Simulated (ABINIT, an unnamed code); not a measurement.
# CaGaSiH (P3m1): G0W0 on several meshes in ABINIT

Aim: the GW shift of CaGaSiH (P3m1) against the k mesh.

Method: LDA and many-body steps on it, plane waves, in ABINIT 10.8.3.

**1. Starting point**

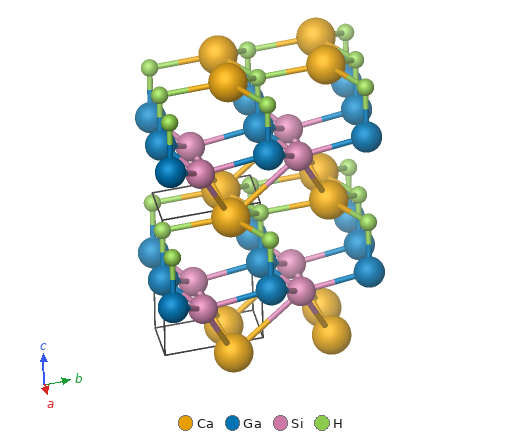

The cell as given, slightly off an axis (calcium orange, gallium blue, silicon pink, hydrogen green). 2×2×2 cells are drawn. Some periodic images of atoms are drawn too.

The cell and positions come from the Crystallography Open Database and are kept as given unless a step says otherwise.

**2. Empty states on the mesh, 3×3×2 mesh, 142 bands**

This step: ABINIT 10.8.3; DFT, LDA, plane waves, norm-conserving pseudopotentials.

The sums over transitions need many empty states on a uniform mesh; this step solves for them.

The input, run.abi:

```
acell 3*1.0 Angstrom
rprim 
  4.091099999987 0.000000000003 0.000000000000
  -2.045549999996 3.542996529410 0.000000000000
  0.000000000000 0.000000000000 4.762800000000
ntypat 4
znucl 20 31 14 1
natom 4
typat 1 2 3 4
xred 
  0.333333333333 0.666666666667 0.000000000000
  -0.000000000000 0.000000000000 0.556800000000
  0.666666666667 0.333333333333 0.433700000000
  -0.000000000000 0.000000000000 0.925000000000
pp_dirpath "pseudos"
pseudos "Ca.upf, Ga.upf, Si.upf, H.upf"
ecut 45
ngkpt 3 3 2
nshiftk 1
shiftk 0 0 0
kptopt 1
chksymbreak 0
iscf -2
irdden 1
istwfk *1
nband 142
nbdbuf 12
tolwfr 1e-09
nstep 60
prtvol 0
indata_prefix "in"
outdata_prefix "out"
tmpdata_prefix "tmp"
```

Run with:

```sh
$ OMP_NUM_THREADS=1 mpirun -n 4 abinit run.abi > log
```

Numbers of over 12 decimals in the logs are rounded to 6 here.

What it wrote:

```text
.Version 10.8.3 of ABINIT. v10.8.2 released Aug 2026.

 Symmetries : space group P3 m 1 (#156); Bravais hP (primitive hexag.)
[... echo of the input left out ...]
== DATASET  1 ==================================================================
-   mpi_nproc: 4, omp_nthreads: 1 (-1 if OMP is not activated)

--- !DatasetInfo
iteration_state: {dtset: 1, }
dimensions: {natom: 4, nkpt: 6, mband: 142, nsppol: 1, nspinor: 1, nspden: 1, mpw: 6732, }
cutoff_energies: {ecut:  45.0, pawecutdg:  -1.0, }
[...]
2.57838    2.60019    2.62537    2.65468    2.65468    2.67650    2.72143    2.73529
   2.73529    2.83155    2.84406    2.84406    2.87955    2.92582    2.92582    2.95875
   2.95875    2.97932    2.98620    2.98621    3.01512    3.03747
 prteigrs : prtvol=0 or 1, do not print more k-points.

== END DATASET(S) ==============================================================
================================================================================

 -outvars: echo values of variables after computation  --------
            nband         142
             nkpt           6
          spgroup         156
 [... the other variables as echoed above ...]

 Calculation completed.
```

The job ended after 71 s (4 MPI ranks of Arm Neoverse V1, shared host; peak memory 0.4 GiB).

Numbers from this step:

```yaml
gap: 0.3078 eV
k_of_the_valence_top: 0, 0, 0.5
k_of_the_conduction_bottom: 0.3333, 0.3333, 0
least_direct_gap: 1.210 eV
k_points_computed: 6
lowest_point_of_the_top_converged_band_above_the_valence_top: 68.0701 eV
```

On this mesh the gap is 0.308 eV.

The density comes from a self-consistent run that is not shown.

**3. Screening, 3×3×2 mesh, 63 bands, screening to 114.3 eV**

The RPA dielectric matrix is built and inverted for each q.

This step: RPA screening on LDA, plane waves, norm-conserving pseudopotentials.

run.abi: that of step 2 with these lines changed.

```diff
@@ -22,10 +22,11 @@
 chksymbreak 0
-iscf -2
-irdden 1
 istwfk *1
-nband 142
-nbdbuf 12
-tolwfr 1e-09
-nstep 60
-prtvol 0
+occopt 1
+irdwfk 1
+optdriver 3
+nband 63
+ecuteps 4.2
+inclvkb 2
+awtr 1
+symchi 1
 indata_prefix "in"
```

What it wrote:

```text
.Version 10.8.3 of ABINIT. v10.8.2 released Aug 2026.

 Symmetries : space group P3 m 1 (#156); Bravais hP (primitive hexag.)
[... echo of the input left out ...]
== DATASET  1 ==================================================================
-   mpi_nproc: 4, omp_nthreads: 1 (-1 if OMP is not activated)

--- !DatasetInfo
iteration_state: {dtset: 1, }
dimensions: {natom: 4, nkpt: 6, mband: 63, nsppol: 1, nspinor: 1, nspden: 1, mpw: 6732, }
cutoff_energies: {ecut:  45.0, pawecutdg:  -1.0, }
electrons: {nelect:   3.60000000E+01, charge:   0.00000000E+00, occopt:   1.00000000E+00, tsmear:   1.00000000E-02, }

 SCREENING: Calculation of the susceptibility and dielectric matrices

 Based on a program developped by R.W. Godby, V. Olevano, G. Onida, and L. Reining.
 Incorporated in ABINIT by V. Olevano, G.-M. Rignanese, and M. Torrent.
.Using double precision arithmetic ; gwpc =  8

[... cell and pseudopotentials left out ...]
--------------------------------------------------------------------------------

 ==== K-mesh for the wavefunctions ====
 Number of points in the irreducible wedge :     6
[... list of points left out ...]
 Together with  6 symmetry operations and time-reversal symmetry
 yields    18 points in the full Brillouin Zone.

 ==== Q-mesh for the screening function ====
 Number of points in the irreducible wedge :     6
[... list of points left out ...]
 Together with  6 symmetry operations and time-reversal symmetry
 yields    18 points in the full Brillouin Zone.

 setmesh: FFT mesh size selected  =    27x   27x   36
          total number of points  =        26244

 vcoul_init : cutoff-mode = AUXILIARY_FUNCTION
 q-points for optical limit:   1
     1)      0.000010    0.000020    0.000030

- screening: taking advantage of time-reversal symmetry
- Maximum band index for partially occupied states nbvw = 18
- Remaining bands to be divided among processors   nbcw = 45
- Number of bands treated by each node ~11

 Number of electrons calculated from density =   36.0000; Expected =   36.0000
 average of density, n =  0.077274
 r_s =    1.4564
 omega_plasma =   26.8146 [eV]

 calculating chi0 at frequencies [eV] :
  1    0.000000E+00    0.000000E+00
  2    0.000000E+00    2.681464E+01

--------------------------------------------------------------------------------
  q-point number  1        q = ( 0.000000, 0.000000, 0.000000) [r.l.u.]
--------------------------------------------------------------------------------
[... chi0 elements left out ...]
 For q-point:  0.000010 0.000020 0.000030
  dielectric constant =  35.7124
  dielectric constant without local fields =  39.6962

  Average fulfillment of the sum rule on Im[epsilon] for q-point    1 :     34.71  [%]
[... wings left out ...]
  q-point number  2        q = ( 0.333333, 0.000000, 0.000000) [r.l.u.]
--------------------------------------------------------------------------------
[... chi0 elements left out ...]
  Average fulfillment of the sum rule on Im[epsilon] for q-point    2 :     40.11  [%]

 [... 4 further q-points ...]
```

Wall time 14 s (4 MPI ranks); peak memory 0.76 GiB; 58 s of CPU time.

This step gave:

```
ε∞ with local fields, on this mesh, along the program's q direction : 35.71
the same without local fields                                       : 39.70
plasma frequency                                                    : 26.81 eV
plane waves in the screening matrix                                 : 201
```

Local fields lower ε∞ by 10 %. On a Γ-centred mesh this coarse the value itself is usually too large, while a short band sum pulls it down.

**4. 3×3×2**

The self-energy is evaluated for the states that the input lists, and the levels follow from it, in one-shot runs by the linearised quasiparticle equation.

This step: G0W0 on LDA, plane waves, norm-conserving pseudopotentials.

run.abi: that of step 3 with these lines changed.

```diff
@@ -25,8 +25,19 @@
 irdwfk 1
-optdriver 3
+optdriver 4
 nband 63
+gwcalctyp 0
+ecutsigx 45
+symsigma 1
+nkptgw 3
+kptgw 
+  0.0000000000 0.0000000000 0.5000000000
+  0.3333333333 0.3333333333 0.0000000000
+  0.0000000000 0.0000000000 0.0000000000
+bdgw 
+  16 21
+  17 20
+  17 21
 ecuteps 4.2
-inclvkb 2
-awtr 1
-symchi 1
+irdscr 1
+ppmodel 1
 indata_prefix "in"
```

What it wrote:

```text
.Version 10.8.3 of ABINIT. v10.8.2 released Aug 2026.

 Symmetries : space group P3 m 1 (#156); Bravais hP (primitive hexag.)
[... echo of the input left out ...]
== DATASET  1 ==================================================================
-   mpi_nproc: 4, omp_nthreads: 1 (-1 if OMP is not activated)

--- !DatasetInfo
iteration_state: {dtset: 1, }
dimensions: {natom: 4, nkpt: 6, mband: 63, nsppol: 1, nspinor: 1, nspden: 1, mpw: 6732, }
cutoff_energies: {ecut:  45.0, pawecutdg:  -1.0, }
electrons: {nelect:   3.60000000E+01, charge:   0.00000000E+00, occopt:   1.00000000E+00, tsmear:   1.00000000E-02, }

 SIGMA: Calculation of the GW corrections

 Based on a program developped by R.W. Godby, V. Olevano, G. Onida, and L. Reining.
 Incorporated in ABINIT by V. Olevano, G.-M. Rignanese, and M. Torrent.
.Using double precision arithmetic ; gwpc =  8

[... cell and pseudopotentials left out ...]
--------------------------------------------------------------------------------

 ==== K-mesh for the wavefunctions ====
 Number of points in the irreducible wedge :     6
[... list of points left out ...]
 Together with  6 symmetry operations and time-reversal symmetry
 yields    18 points in the full Brillouin Zone.

 ==== Q-mesh for screening function ====
 Number of points in the irreducible wedge :     6
[... list of points left out ...]
 Together with  6 symmetry operations and time-reversal symmetry
 yields    18 points in the full Brillouin Zone.

 vcoul_init : cutoff-mode = AUXILIARY_FUNCTION
 q-points for optical limit:   1
     1)      0.000010    0.000020    0.000030
 setmesh: FFT mesh size selected  =    45x   45x   60
          total number of points  =       121500

 Number of electrons calculated from density =   36.0000; Expected =   36.0000
 average of density, n =  0.077274
 r_s =    1.4564
 omega_plasma =   26.8146 [eV]

 === KS Band Gaps ===
  >>>> For spin  1
   Minimum direct gap =   1.2101 [eV], located at k-point      :   0.0000  0.0000  0.5000
   Fundamental gap    =   0.3078 [eV], Top of valence bands at :   0.0000  0.0000  0.5000
                                       Bottom of conduction at :   0.3333  0.3333  0.0000
 SIGMA fundamental parameters:
 PLASMON POLE MODEL  1
 number of plane-waves for SigmaX                 6717
 number of plane-waves for SigmaC and W            201
 number of plane-waves for wavefunctions          6717
 number of bands                                    63
 number of independent spin polarizations            1
 number of spinorial components                      1
 number of k-points in IBZ                           6
 number of q-points in IBZ                           6
 number of symmetry operations                       6
 number of k-points in BZ                           18
 number of q-points in BZ                           18
 number of frequencies for dSigma/dE                 9
 frequency step for dSigma/dE [eV]                0.25
 number of omega for Sigma on real axis              0
 max omega for Sigma on real axis  [eV]           0.00
 zcut for avoiding poles [eV]                     0.10

 EPSILON^-1 parameters (SCR file):
 dimension of the eps^-1 matrix on file            201
 dimension of the eps^-1 matrix used               201
 number of plane-waves for wavefunctions          6717
 number of bands                                    63
 number of q-points in IBZ                           6
 number of frequencies                               2
 number of real frequencies                          1
 number of imag frequencies                          1

 matrix elements of self-energy operator (all in [eV])

 Perturbative Calculation

--- !SelfEnergy_ee
iteration_state: {dtset: 1, }
kpoint     : [   0.000,    0.000,    0.500, ]
spin       : 1
KS_gap     :    1.210
QP_gap     :    2.057
Delta_QP_KS:    0.847
data: !SigmaeeData |
     Band     E0 <VxcDFT>   SigX SigC(E0)      Z dSigC/dE  Sig(E)    E-E0       E
       16   5.770 -11.950 -13.342   1.458   0.777  -0.287 -11.899   0.051   5.822
       17   5.770 -11.950 -13.342   1.458   0.777  -0.287 -11.899   0.051   5.822
       18   6.122 -11.190 -12.229   1.029   0.775  -0.290 -11.197  -0.008   6.114
       19   7.332 -12.465  -7.466  -3.919   0.777  -0.286 -11.625   0.839   8.171
       20   7.379 -12.147  -6.988  -3.805   0.784  -0.276 -11.085   1.062   8.441
       21   7.379 -12.147  -6.988  -3.805   0.784  -0.276 -11.085   1.062   8.441

--- !SelfEnergy_ee
iteration_state: {dtset: 1, }
kpoint     : [   0.333,    0.333,    0.000, ]
spin       : 1
KS_gap     :    1.331
QP_gap     :    2.029
Delta_QP_KS:    0.698
data: !SigmaeeData |
     Band     E0 <VxcDFT>   SigX SigC(E0)      Z dSigC/dE  Sig(E)    E-E0       E
[...]
--- !SelfEnergy_ee
iteration_state: {dtset: 1, }
kpoint     : [   0.000,    0.000,    0.000, ]
spin       : 1
KS_gap     :    1.808
QP_gap     :    2.318
Delta_QP_KS:    0.510
data: !SigmaeeData |
     Band     E0 <VxcDFT>   SigX SigC(E0)      Z dSigC/dE  Sig(E)    E-E0       E
[...]
19   7.015 -11.327  -6.741  -3.724   0.781  -0.281 -10.654   0.673   7.689
       20   8.904 -11.262  -6.289  -4.067   0.779  -0.283 -10.556   0.706   9.610
       21   8.904 -11.262  -6.289  -4.067   0.779  -0.283 -10.556   0.706   9.610

== END DATASET(S) ==============================================================
================================================================================

 -outvars: echo values of variables after computation  --------
           etotal      0.0000000000E+00
            nband          63
             nkpt           6
          spgroup         156
 [... the other variables as echoed above ...]

 Calculation completed.
```

Elapsed: 8.3 s, on 4 MPI ranks; peak memory 0.63 GiB.

Numbers from this step:

```yaml
g0w0_gap_on_the_points_computed: 1.100 eV
starting_gap_on_the_mesh: 0.3078 eV
k_of_the_valence_top: 0, 0, 0.5
k_of_the_conduction_bottom: 0.3333, 0.3333, 0
z_at_the_valence_top: 0.775
z_at_the_conduction_bottom: 0.787
least_direct_g0w0_gap_on_the_computed_points: 2.029 eV
```

The gap on the mesh goes from 0.31 eV to 1.10 eV, a correction of +0.79 eV.

**5. Empty states on the mesh, 3×3×4 mesh, 69 bands**

This step: DFT, LDA, plane waves, norm-conserving pseudopotentials.

run.abi: that of step 4 with these lines changed.

```diff
@@ -17,3 +17,3 @@
 ecut 45
-ngkpt 3 3 2
+ngkpt 3 3 4
 nshiftk 1
@@ -22,22 +22,10 @@
 chksymbreak 0
+iscf -2
+irdden 1
 istwfk *1
-occopt 1
-irdwfk 1
-optdriver 4
-nband 63
-gwcalctyp 0
-ecutsigx 45
-symsigma 1
-nkptgw 3
-kptgw 
-  0.0000000000 0.0000000000 0.5000000000
-  0.3333333333 0.3333333333 0.0000000000
-  0.0000000000 0.0000000000 0.0000000000
-bdgw 
-  16 21
-  17 20
-  17 21
-ecuteps 4.2
-irdscr 1
-ppmodel 1
+nband 69
+nbdbuf 6
+tolwfr 1e-09
+nstep 60
+prtvol 0
 indata_prefix "in"
```

What it wrote:

```text
.Version 10.8.3 of ABINIT. v10.8.2 released Aug 2026.

 Symmetries : space group P3 m 1 (#156); Bravais hP (primitive hexag.)
[... echo of the input left out ...]
== DATASET  1 ==================================================================
-   mpi_nproc: 4, omp_nthreads: 1 (-1 if OMP is not activated)

--- !DatasetInfo
iteration_state: {dtset: 1, }
dimensions: {natom: 4, nkpt: 10, mband: 69, nsppol: 1, nspinor: 1, nspden: 1, mpw: 6735, }
cutoff_energies: {ecut:  45.0, pawecutdg:  -1.0, }
[...]
1.15892    1.19532    1.26073    1.26073    1.27359    1.27359    1.32202    1.34324
   1.37728    1.37728    1.40388    1.40388    1.44785    1.45117    1.45117    1.46164
   1.46348    1.50945    1.50945    1.53437    1.53440
 prteigrs : prtvol=0 or 1, do not print more k-points.

== END DATASET(S) ==============================================================
================================================================================

 -outvars: echo values of variables after computation  --------
            nband          69
             nkpt          10
          spgroup         156
 [... the other variables as echoed above ...]

 Calculation completed.
```

Wall time 40 s (4 MPI ranks); peak memory 0.37 GiB.

This step gave:

```yaml
gap: 0.3078 eV
k_of_the_valence_top: 0, 0, 0.5
k_of_the_conduction_bottom: 0.3333, 0.3333, 0
least_direct_gap: 1.210 eV
k_points_computed: 10
lowest_point_of_the_top_converged_band_above_the_valence_top: 33.30 eV
```

On this mesh the gap is 0.308 eV.

**6. Screening, 3×3×4 mesh, 63 bands, screening to 114.3 eV**

This step: RPA screening on LDA, plane waves, norm-conserving pseudopotentials.

run.abi: that of step 5 with these lines changed.

```diff
@@ -22,10 +22,11 @@
 chksymbreak 0
-iscf -2
-irdden 1
 istwfk *1
-nband 69
-nbdbuf 6
-tolwfr 1e-09
-nstep 60
-prtvol 0
+occopt 1
+irdwfk 1
+optdriver 3
+nband 63
+ecuteps 4.2
+inclvkb 2
+awtr 1
+symchi 1
 indata_prefix "in"
```

What it wrote:

```text
.Version 10.8.3 of ABINIT. v10.8.2 released Aug 2026.

 Symmetries : space group P3 m 1 (#156); Bravais hP (primitive hexag.)
[... echo of the input left out ...]
== DATASET  1 ==================================================================
-   mpi_nproc: 4, omp_nthreads: 1 (-1 if OMP is not activated)

--- !DatasetInfo
iteration_state: {dtset: 1, }
dimensions: {natom: 4, nkpt: 10, mband: 63, nsppol: 1, nspinor: 1, nspden: 1, mpw: 6735, }
cutoff_energies: {ecut:  45.0, pawecutdg:  -1.0, }
electrons: {nelect:   3.60000000E+01, charge:   0.00000000E+00, occopt:   1.00000000E+00, tsmear:   1.00000000E-02, }

 SCREENING: Calculation of the susceptibility and dielectric matrices

 Based on a program developped by R.W. Godby, V. Olevano, G. Onida, and L. Reining.
 Incorporated in ABINIT by V. Olevano, G.-M. Rignanese, and M. Torrent.
.Using double precision arithmetic ; gwpc =  8

[... cell and pseudopotentials left out ...]
--------------------------------------------------------------------------------

 ==== K-mesh for the wavefunctions ====
 Number of points in the irreducible wedge :    10
[... list of points left out ...]
 Together with  6 symmetry operations and time-reversal symmetry
 yields    36 points in the full Brillouin Zone.

 ==== Q-mesh for the screening function ====
 Number of points in the irreducible wedge :    10
[... list of points left out ...]
 Together with  6 symmetry operations and time-reversal symmetry
 yields    36 points in the full Brillouin Zone.

 setmesh: FFT mesh size selected  =    27x   27x   36
          total number of points  =        26244

 vcoul_init : cutoff-mode = AUXILIARY_FUNCTION
 q-points for optical limit:   1
     1)      0.000010    0.000020    0.000030

- screening: taking advantage of time-reversal symmetry
- Maximum band index for partially occupied states nbvw = 18
- Remaining bands to be divided among processors   nbcw = 45
- Number of bands treated by each node ~11

 Number of electrons calculated from density =   36.0000; Expected =   36.0000
 average of density, n =  0.077274
 r_s =    1.4564
 omega_plasma =   26.8146 [eV]

 calculating chi0 at frequencies [eV] :
  1    0.000000E+00    0.000000E+00
  2    0.000000E+00    2.681464E+01

--------------------------------------------------------------------------------
  q-point number  1        q = ( 0.000000, 0.000000, 0.000000) [r.l.u.]
--------------------------------------------------------------------------------
[... chi0 elements left out ...]
 For q-point:  0.000010 0.000020 0.000030
  dielectric constant =  29.8807
  dielectric constant without local fields =  33.2477

  Average fulfillment of the sum rule on Im[epsilon] for q-point    1 :     34.68  [%]
[... wings left out ...]
  q-point number  2        q = ( 0.333333, 0.000000, 0.000000) [r.l.u.]
--------------------------------------------------------------------------------
[... chi0 elements left out ...]
  Average fulfillment of the sum rule on Im[epsilon] for q-point    2 :     40.08  [%]

 [... 8 further q-points ...]
```

Wall time 34 s (4 MPI ranks); peak memory 0.99 GiB; 2.2 min of CPU time.

Numbers from this step:

| Item | Value |
| --- | --- |
| ε∞ with local fields, on this mesh, along the program's q direction | 29.88 |
| the same without local fields | 33.25 |
| plasma frequency | 26.81 eV |
| plane waves in the screening matrix | 201 |

[end of part 1 of 2]

[Paths, hosts, dates, memory and timing lines, banners, echoed tables and standing remarks are left out of the program output.]

[Logs are printed without paths, hosts, clocks, repeated set-up lines and the standing remarks that a program may print on its own settings, such as how far it seeks lower states.]

[Runs of the session that timed out or met a known fault of the program may be left out.]

[Hosts, paths, dates, database ids (printed as entryN), source tags and the programs' standing remarks are cut or masked in the printed files.]

[G0W0 gaps are taken among the corrected bands and points alone; a level outside them can change the order at an edge.]

[Where the unnamed code stands beside ABINIT at settings called matched, ABINIT's density can come from a denser mesh and the files from another edition; pairs whose starting gaps differed by over 0.03 eV were left out, so agreement reads better than it is.]
